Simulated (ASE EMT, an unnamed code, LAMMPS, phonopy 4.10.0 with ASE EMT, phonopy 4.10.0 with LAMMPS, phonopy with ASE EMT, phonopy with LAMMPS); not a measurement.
# AlCu (Pm-3m): interatomic potentials against DFT phonons, part 5 of 5

Aim: how well do published interatomic potentials give the phonons of AlCu (Pm-3m)?

unnamed code; DFT LDA, scalar-relativistic, plane waves, PAW (first level; the others are named where they enter).

So far, highest frequency (cm⁻¹): step 8 (force constants by phonopy, LAMMPS angular-dependent potential (AlCu) (own cell)) 455; step 14 (from forces to phonons, LAMMPS analytic bond order (AlCu) (own cell)) 340; step 18 (from forces to phonons, LAMMPS EAM (Cai and Ye, AlCu) (own cell)) 297; step 22 (force constants by phonopy, LAMMPS MEAM (Jelinek, AlSiMgCuFe) (own cell)) 386.

### Step 26. Force constants by phonopy, ASE EMT EMT (own cell)

Level of this step: effective-medium theory potential (phonopy 4.10.0 with ASE EMT).

The input, phonons.py:

```python
import numpy as np
import phonopy

ph = phonopy.load('phonopy_disp.yaml', produce_fc=False, is_nac=False)
f = np.load('forces.npy')
ph.forces = f - f.mean(axis=1, keepdims=True)
ph.produce_force_constants()
ph.symmetrize_force_constants()
ph.run_mesh([4, 4, 4], is_gamma_center=True)
for q, w, x in zip(ph.mesh.qpoints, ph.mesh.weights, ph.mesh.frequencies):
    print('q', np.round(q, 4), 'weight', w, 'THz', np.round(x, 3))
ph.run_mesh([15, 15, 15], is_gamma_center=True)
ph.run_thermal_properties(temperatures=[100, 300], cutoff_frequency=0.05)
for t, F, S, C in zip(*ph.thermal_properties.thermal_properties):
    print(f'T {t:.0f} K  F {F:.3f} kJ/mol  S {S:.3f} J/K/mol  Cv {C:.3f} J/K/mol')
```

The run is started by

```bash
$ python phonons.py
```

The log of the run:

```text
q [0. 0. 0.] weight 1 THz [0.    0.    0.    7.474 7.474 7.474]
q [0.25 0.   0.  ] weight 6 THz [2.664 2.772 2.772 7.2   7.2   7.622]
q [-0.5  0.   0. ] weight 3 THz [3.697 4.177 4.177 6.762 6.762 7.789]
q [0.25 0.25 0.  ] weight 12 THz [-1.026  3.44   3.926  6.874  7.265  7.965]
q [-0.5   0.25  0.  ] weight 12 THz [1.99  2.592 4.178 6.418 7.717 8.132]
q [-0.5 -0.5  0. ] weight 3 THz [-1.57  -1.57   4.18   6.054  8.369  8.369]
q [0.25 0.25 0.25] weight 8 THz [2.655 2.655 3.38  7.211 7.716 7.716]
q [-0.5   0.25  0.25] weight 12 THz [1.872 2.583 4.121 7.335 7.488 8.149]
q [-0.5  -0.5   0.25] weight 6 THz [2.487 2.487 4.119 7.013 8.164 8.164]
q [-0.5 -0.5 -0.5] weight 1 THz [4.054 4.054 4.054 7.853 7.853 7.853]
T 100 K  F 5.190 kJ/mol  S 23.318 J/K/mol  Cv 29.264 J/K/mol
T 300 K  F -4.244 kJ/mol  S 66.140 J/K/mol  Cv 45.308 J/K/mol
```

Worked out from the results:

```
share of modes beyond 3i cm⁻¹ on the dense interpolated mesh       : 0.0274
lowest frequency on the path                                       : -52.36 cm⁻¹
highest optical zone-centre mode (no LO-TO term)                   : 249.3 cm⁻¹
lowest optical zone-centre mode                                    : 249.3 cm⁻¹
lowest mode on the q mesh (acoustic ones at the zone centre apart) : -52.36 cm⁻¹
```

No LO-TO term; unit eigenvectors of the mass-weighted matrix. Modes at Γ, with each element's share of the kinetic energy:

| mode | frequency (cm⁻¹) | symmetry | Al % | Cu % |
| --- | --- | --- | --- | --- |
| 1 | 0.0 | T1u | 30 | 70 |
| 2 | 0.0 | T1u | 30 | 70 |
| 3 | 0.0 | T1u | 30 | 70 |
| 4 | 249.3 | T1u | 70 | 30 |
| 5 | 249.3 | T1u | 70 | 30 |
| 6 | 249.3 | T1u | 70 | 30 |

Frequencies (cm⁻¹) at each irreducible wavevector; negative means imaginary. Frequencies by wavevector:

| q (fractions) | star | mode 1 | mode 2 | mode 3 | mode 4 | mode 5 | mode 6 |
| --- | --- | --- | --- | --- | --- | --- | --- |
| 0 0 0 | 1 | 0 | 0 | 0 | 249.3 | 249.3 | 249.3 |
| 0.25 0 0 | 6 | 88.85 | 92.46 | 92.46 | 240.2 | 240.2 | 254.2 |
| -0.5 0 0 | 3 | 123.3 | 139.3 | 139.3 | 225.6 | 225.6 | 259.8 |
| 0.25 0.25 0 | 12 | -34.24 | 114.8 | 130.9 | 229.3 | 242.3 | 265.7 |
| -0.5 0.25 0 | 12 | 66.38 | 86.46 | 139.4 | 214.1 | 257.4 | 271.3 |
| -0.5 -0.5 0 | 3 | -52.36 | -52.36 | 139.4 | 201.9 | 279.2 | 279.2 |
| 0.25 0.25 0.25 | 8 | 88.55 | 88.55 | 112.7 | 240.5 | 257.4 | 257.4 |
| -0.5 0.25 0.25 | 12 | 62.45 | 86.15 | 137.5 | 244.7 | 249.8 | 271.8 |
| -0.5 -0.5 0.25 | 6 | 82.96 | 82.96 | 137.4 | 233.9 | 272.3 | 272.3 |
| -0.5 -0.5 -0.5 | 1 | 135.2 | 135.2 | 135.2 | 261.9 | 261.9 | 261.9 |

The thermal lines of the log leave the imaginary modes out and are not taken as results.

The highest optical mode at Γ goes from 259 cm⁻¹ in the first level to 249 cm⁻¹, in a cell 13.9 % larger, which alone would push it that way. The lowest mode on the 4×4×4 mesh, acoustic ones at Γ apart, is imaginary, 52i cm⁻¹.

### Step 27. The two compared: unnamed-code LDA and ASE EMT (own cell)

Numbers from this step:

```
root-mean-square difference             : 9.3 cm⁻¹
largest difference                      : 9.3 cm⁻¹
root-mean-square difference on the path : 35.8 cm⁻¹
largest difference on the path          : 111.4 cm⁻¹
```

Optical modes, paired by symmetry label. Frequencies side by side, by row:

| q (reciprocal lattice) | mode | unnamed-code LDA (cm⁻¹) | ASE EMT (own cell) (cm⁻¹) |
| --- | --- | --- | --- |
| 0 0 0 | 4 | 258.6 | 249.3 |
| 0 0 0 | 5 | 258.6 | 249.3 |
| 0 0 0 | 6 | 258.6 | 249.3 |

Lines: unnamed-code LDA. Phonon branches along the path, in cm⁻¹:

| point | branch 1 | branch 2 | branch 3 | branch 4 | branch 5 | branch 6 |
| --- | --- | --- | --- | --- | --- | --- |
| Γ | 0 | 0 | 0 | 259 | 259 | 259 |
| X | 133 | 133 | 158 | 235 | 235 | 336 |
| M | 59 | 59 | 160 | 243 | 328 | 328 |
| Γ | 0 | 0 | 0 | 259 | 259 | 259 |
| R | 109 | 109 | 109 | 289 | 289 | 289 |
| X | 133 | 133 | 158 | 235 | 235 | 336 |
| R | 109 | 109 | 109 | 289 | 289 | 289 |
| M | 59 | 59 | 160 | 243 | 328 | 328 |

The same for ASE EMT (own cell):

| point | branch 1 | branch 2 | branch 3 | branch 4 | branch 5 | branch 6 |
| --- | --- | --- | --- | --- | --- | --- |
| Γ | 0 | 0 | 0 | 249 | 249 | 249 |
| X | 123 | 139 | 139 | 226 | 226 | 260 |
| M | -52 | -52 | 139 | 202 | 279 | 279 |
| Γ | 0 | 0 | 0 | 249 | 249 | 249 |
| R | 135 | 135 | 135 | 262 | 262 | 262 |
| X | 123 | 139 | 139 | 226 | 226 | 260 |
| R | 135 | 135 | 135 | 262 | 262 | 262 |
| M | -52 | -52 | 139 | 202 | 279 | 279 |

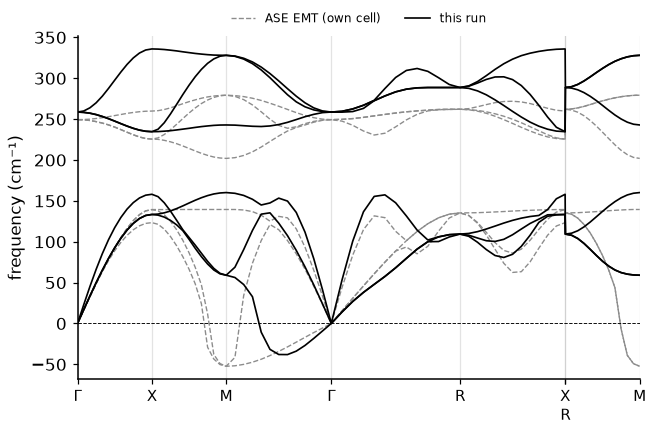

Phonon branches along the path; dashed: ASE EMT (own cell).

Differences on the mesh leave out the acoustic modes at Γ and count each listed wavevector once.

The two meshes share Γ alone, where the optical modes differ by 9.3 cm⁻¹ at most; along the path, away from Γ and branch by branch, the interpolated bands part by up to 111 cm⁻¹.

### Step 28. Forces on displaced supercells, LAMMPS angular-dependent potential (AlCu)

This step: angular-dependent potential (AlCu) interatomic potential (LAMMPS 22 Jul 2025).

The input, forces.py:

```python
import os
import numpy as np
from ase.io import read, write
from ase.calculators.lammpslib import LAMMPSlib
from glob import glob

def calculator(label):
    return LAMMPSlib(lmpcmds=['pair_style adp', 'pair_coeff * * AlCu.adp Al Cu'],
                     atom_types={'Al': 1, 'Cu': 2}, lammps_header=['units metal', 'atom_style atomic', 'atom_modify map array sort 0 0'], log_file=label + '.lammps', keep_alive=True)

forces = []
for name in sorted(glob('POSCAR-*')):
    atoms = read(name, format='vasp')
    atoms.calc = calculator(name.replace('POSCAR', 'disp'))
    forces.append(atoms.get_forces())
    print(name, 'energy', round(atoms.get_potential_energy(), 6), 'eV  largest force', round(float(abs(forces[-1]).max()), 5), 'eV/A', flush=True)
np.save('forces.npy', np.array(forces))
```

The input, POSCAR:

```
Al Cu
 1.0000000000000000
     2.9224858520123549   -0.0000000000000000    0.0000000000000000
    -0.0000000000000000    2.9224858520123549    0.0000000000000000
     0.0000000000000000    0.0000000000000000    2.9224858520123549
 Al  Cu 
   1   1
Direct
  0.0000000000000000  0.0000000000000000 -0.0000000000000000
  0.5000000000000000  0.5000000000000000  0.5000000000000000
```

The input, displace.py:

```python
import phonopy
from phonopy.interface.calculator import read_crystal_structure, write_supercells_with_displacements

cell, info = read_crystal_structure('POSCAR', interface_mode='vasp')
ph = phonopy.Phonopy(cell, supercell_matrix=[4, 4, 4], primitive_matrix='P')
ph.generate_displacements(distance=0.03)
write_supercells_with_displacements('vasp', ph.supercell, ph.supercells_with_displacements)
ph.save('phonopy_disp.yaml')
print(len(ph.supercells_with_displacements), 'displaced supercells of', len(ph.supercell), 'atoms')
```

The run is started by

```bash
$ python displace.py
$ python forces.py
```

The log of the run:

```text
POSCAR-001 energy -515.498527 eV  largest force 0.29011 eV/A
POSCAR-002 energy -515.499444 eV  largest force 0.22905 eV/A
```

The largest force components lie between 0.23 and 0.29 eV/Å.

### Step 29. Force constants by phonopy, LAMMPS angular-dependent potential (AlCu)

phonons.py is that of step 26.

The run is started by

```bash
$ python phonons.py
```

The log of the run:

```text
q [0. 0. 0.] weight 1 THz [-0.    -0.    -0.     9.435  9.435  9.435]
q [0.25 0.   0.  ] weight 6 THz [3.452 3.452 4.819 8.801 8.801 9.723]
q [-0.5  0.   0. ] weight 3 THz [ 5.22   5.22   5.687  8.091  8.091 10.705]
q [0.25 0.25 0.  ] weight 12 THz [ 4.374  4.4    5.319  8.445  9.486 10.414]
q [-0.5   0.25  0.  ] weight 12 THz [ 4.713  4.758  5.184  8.125  9.804 10.753]
q [-0.5 -0.5  0. ] weight 3 THz [ 4.546  4.546  5.113  8.119 10.802 10.802]
q [0.25 0.25 0.25] weight 8 THz [4.94  4.94  4.964 9.835 9.835 9.847]
q [-0.5   0.25  0.25] weight 12 THz [ 4.723  4.759  5.379  9.074  9.829 10.57 ]
q [-0.5  -0.5   0.25] weight 6 THz [ 5.168  5.168  5.427  9.3   10.522 10.522]
q [-0.5 -0.5 -0.5] weight 1 THz [ 6.039  6.039  6.039 10.666 10.666 10.666]
T 100 K  F 8.326 kJ/mol  S 10.826 J/K/mol  Cv 21.757 J/K/mol
T 300 K  F 2.055 kJ/mol  S 49.044 J/K/mol  Cv 44.253 J/K/mol
```

Worked out from the results:

* share of modes beyond 3i cm⁻¹ on the dense interpolated mesh: 0
* mean frequency: 240.7 cm⁻¹
* Debye temperature (second moment): 474 K
* logarithmic mean frequency: 224.9 cm⁻¹
* lowest frequency on the path: 0 cm⁻¹
* highest optical zone-centre mode (no LO-TO term): 314.7 cm⁻¹
* lowest optical zone-centre mode: 314.7 cm⁻¹
* lowest mode on the q mesh (acoustic ones at the zone centre apart): 115.2 cm⁻¹
* zero-point energy per atom: 44.76 meV
* heat capacity at 300 K: 22.13 J/(mol atoms K)
* vibrational entropy at 300 K: 24.54 J/(mol atoms K)

No LO-TO term; unit eigenvectors of the mass-weighted matrix. The modes at Γ (shares of kinetic energy by element, %):

| mode | frequency (cm⁻¹) | symmetry | Al % | Cu % |
| --- | --- | --- | --- | --- |
| 1 | 0.0 | T1u | 30 | 70 |
| 2 | 0.0 | T1u | 30 | 70 |
| 3 | 0.0 | T1u | 30 | 70 |
| 4 | 314.7 | T1u | 70 | 30 |
| 5 | 314.7 | T1u | 70 | 30 |
| 6 | 314.7 | T1u | 70 | 30 |

Frequencies (cm⁻¹) at each irreducible wavevector; negative means imaginary. Frequencies by wavevector:

| q (fractions) | star | mode 1 | mode 2 | mode 3 | mode 4 | mode 5 | mode 6 |
| --- | --- | --- | --- | --- | --- | --- | --- |
| 0 0 0 | 1 | 0 | 0 | 0 | 314.7 | 314.7 | 314.7 |
| 0.25 0 0 | 6 | 115.2 | 115.2 | 160.8 | 293.6 | 293.6 | 324.3 |
| -0.5 0 0 | 3 | 174.1 | 174.1 | 189.7 | 269.9 | 269.9 | 357.1 |
| 0.25 0.25 0 | 12 | 145.9 | 146.8 | 177.4 | 281.7 | 316.4 | 347.4 |
| -0.5 0.25 0 | 12 | 157.2 | 158.7 | 172.9 | 271 | 327 | 358.7 |
| -0.5 -0.5 0 | 3 | 151.6 | 151.6 | 170.5 | 270.8 | 360.3 | 360.3 |
| 0.25 0.25 0.25 | 8 | 164.8 | 164.8 | 165.6 | 328.1 | 328.1 | 328.5 |
| -0.5 0.25 0.25 | 12 | 157.5 | 158.8 | 179.4 | 302.7 | 327.9 | 352.6 |
| -0.5 -0.5 0.25 | 6 | 172.4 | 172.4 | 181 | 310.2 | 351 | 351 |
| -0.5 -0.5 -0.5 | 1 | 201.4 | 201.4 | 201.4 | 355.8 | 355.8 | 355.8 |

The highest optical mode at Γ goes from 259 cm⁻¹ in the first level to 315 cm⁻¹ in the same cell, which was relaxed with LDA and not with angular-dependent potential (AlCu).

### Step 30. Side by side: unnamed-code LDA and LAMMPS angular-dependent potential (AlCu)

Worked out from the results:

- root-mean-square difference: 56.1 cm⁻¹
- largest difference: 56.1 cm⁻¹
- root-mean-square difference on the path: 56.1 cm⁻¹
- largest difference on the path: 184.7 cm⁻¹

Optical modes, paired by symmetry label. Frequencies side by side, by row:

| q (reciprocal lattice) | mode | unnamed-code LDA (cm⁻¹) | LAMMPS angular-dependent potential (AlCu) (cm⁻¹) |
| --- | --- | --- | --- |
| 0 0 0 | 4 | 258.6 | 314.7 |
| 0 0 0 | 5 | 258.6 | 314.7 |
| 0 0 0 | 6 | 258.6 | 314.7 |

Lines: unnamed-code LDA. Phonon branches along the path, in cm⁻¹:

| point | branch 1 | branch 2 | branch 3 | branch 4 | branch 5 | branch 6 |
| --- | --- | --- | --- | --- | --- | --- |
| Γ | 0 | 0 | 0 | 259 | 259 | 259 |
| X | 133 | 133 | 158 | 235 | 235 | 336 |
| M | 59 | 59 | 160 | 243 | 328 | 328 |
| Γ | 0 | 0 | 0 | 259 | 259 | 259 |
| R | 109 | 109 | 109 | 289 | 289 | 289 |
| X | 133 | 133 | 158 | 235 | 235 | 336 |
| R | 109 | 109 | 109 | 289 | 289 | 289 |
| M | 59 | 59 | 160 | 243 | 328 | 328 |

The same for LAMMPS angular-dependent potential (AlCu):

| point | branch 1 | branch 2 | branch 3 | branch 4 | branch 5 | branch 6 |
| --- | --- | --- | --- | --- | --- | --- |
| Γ | 0 | 0 | 0 | 315 | 315 | 315 |
| X | 174 | 174 | 190 | 270 | 270 | 357 |
| M | 152 | 152 | 170 | 271 | 360 | 360 |
| Γ | 0 | 0 | 0 | 315 | 315 | 315 |
| R | 201 | 201 | 201 | 356 | 356 | 356 |
| X | 174 | 174 | 190 | 270 | 270 | 357 |
| R | 201 | 201 | 201 | 356 | 356 | 356 |
| M | 152 | 152 | 170 | 271 | 360 | 360 |

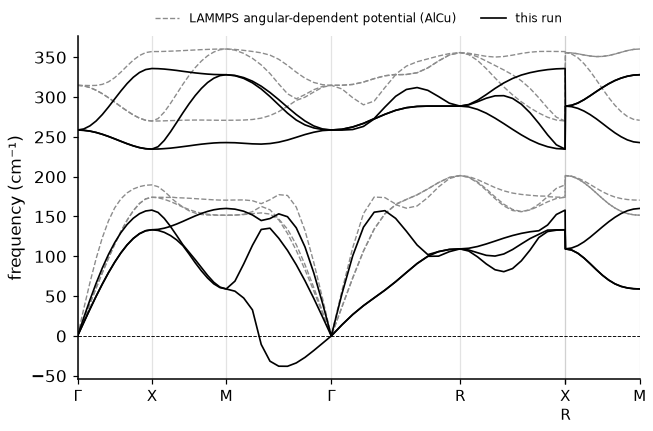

Phonon branches along the path; dashed: LAMMPS angular-dependent potential (AlCu).

Differences on the mesh leave out the acoustic modes at Γ and count each listed wavevector once.

The two meshes share Γ alone, where the optical modes differ by 56.1 cm⁻¹ at most; along the path, away from Γ and branch by branch, the interpolated bands part by up to 185 cm⁻¹.

### Step 31. The ladder

Results are set side by side.

No LO-TO term in any row. Ladder, by row:

| level | volume (Å³/atom) | highest (cm⁻¹) | mean of the real modes (cm⁻¹) | deepest imaginary point, path included (cm⁻¹; 0: none) | zero-point energy (eV/cell) | CPU time (s) | supercell |
| --- | --- | --- | --- | --- | --- | --- | --- |
| unnamed-code LDA | 12.48 | 335.8 | 196 | -38.1 | – | 191.8 | 3x3x3 |
| LAMMPS angular-dependent potential (AlCu) (own cell) | 11.49 | 455.3 | 291.7 | 0 | 0.1085 | – | 4x4x4 |
| LAMMPS analytic bond order (AlCu) (own cell) | 13.63 | 340 | 186.1 | -43.8 | – | – | 4x4x4 |
| LAMMPS EAM (Cai and Ye, AlCu) (own cell) | 13.88 | 296.6 | 182.6 | -32.7 | – | – | 4x4x4 |
| LAMMPS MEAM (Jelinek, AlSiMgCuFe) (own cell) | 14.15 | 386.5 | 206.4 | 0 | 0.07678 | – | 4x4x4 |
| ASE EMT (own cell) | 14.22 | 279.2 | 175.8 | -52.4 | – | – | 4x4x4 |
| LAMMPS angular-dependent potential (AlCu) | 12.48 | 360.3 | 240.7 | 0 | 0.08952 | – | 4x4x4 |

The highest mode spans 279.2 to 455.3 cm⁻¹ over the rows.

### Step 32. Results

* space group after relaxation: Pm-3m
* volume per atom: 12.5 Å³
* volume expansion coefficient at 300 K (lattice part), angular-dependent potential (AlCu): 21.0 1e-6/K
* bulk modulus at 300 K (lattice part), angular-dependent potential (AlCu): 229.2 GPa
* lattice thermal conductivity at 300 K (lattice part), angular-dependent potential (AlCu): 46.5 W/(m K)
* highest optical zone-centre mode (no LO-TO term) (first level): 258.6 cm⁻¹
* lowest mode on the q mesh (acoustic ones at the zone centre apart) (first level): -10.7 cm⁻¹
* highest frequency, unnamed-code LDA: 335.8 cm⁻¹
* highest frequency, LAMMPS angular-dependent potential (AlCu) (own cell): 455.3 cm⁻¹
* highest frequency, LAMMPS analytic bond order (AlCu) (own cell): 340 cm⁻¹
* highest frequency, LAMMPS EAM (Cai and Ye, AlCu) (own cell): 296.6 cm⁻¹
* highest frequency, LAMMPS MEAM (Jelinek, AlSiMgCuFe) (own cell): 386.5 cm⁻¹
* highest frequency, ASE EMT (own cell): 279.2 cm⁻¹
* highest frequency, LAMMPS angular-dependent potential (AlCu): 360.3 cm⁻¹

In words: In the first level's cell, LAMMPS angular-dependent potential (AlCu) misses unnamed-code LDA by 17 % of its highest frequency (root mean square, along the path where the supercells differ). Each in its own relaxed cell, LAMMPS EAM (Cai and Ye, AlCu) misses unnamed-code LDA by 8.6 %, and LAMMPS angular-dependent potential (AlCu), the farthest, misses it by 31 % of its highest frequency (root mean square, along the path where the supercells differ). With unnamed-code LDA, AlCu is unstable, with a mode at 11i cm⁻¹, and its spectrum reaches 336 cm⁻¹. On stability, LAMMPS angular-dependent potential (AlCu) (own cell), LAMMPS MEAM (Jelinek, AlSiMgCuFe) (own cell) and LAMMPS angular-dependent potential (AlCu) disagree with the reference. The conductivity holds three-phonon scattering in the relaxation-time approximation alone, on one supercell and mesh, none of them varied; electrons, boundaries and four-phonon events are left out. The quasi-harmonic expansion leaves out anharmonicity at fixed volume and the electrons' free energy. Fitted and semiempirical models are trusted only near the systems that they were fitted to. In a metal the frequencies hang on the k mesh and the smearing, most of all near Kohn anomalies. The structure comes from a database and need not be the phase that is stable at ambient conditions. At 300 K the volume is 0.9 % above the static minimum of the scan, which a comparison of a static cell with room-temperature data leaves out.

[Host names and launcher messages were left out of these logs when they were recorded.]

[Logs are printed without paths, hosts, clocks, repeated set-up lines and the standing remarks that a program may print on its own settings, such as how far it seeks lower states.]

[Hosts, paths, dates, database ids (printed as entryN), source tags and the programs' standing remarks are cut or masked in the printed files.]
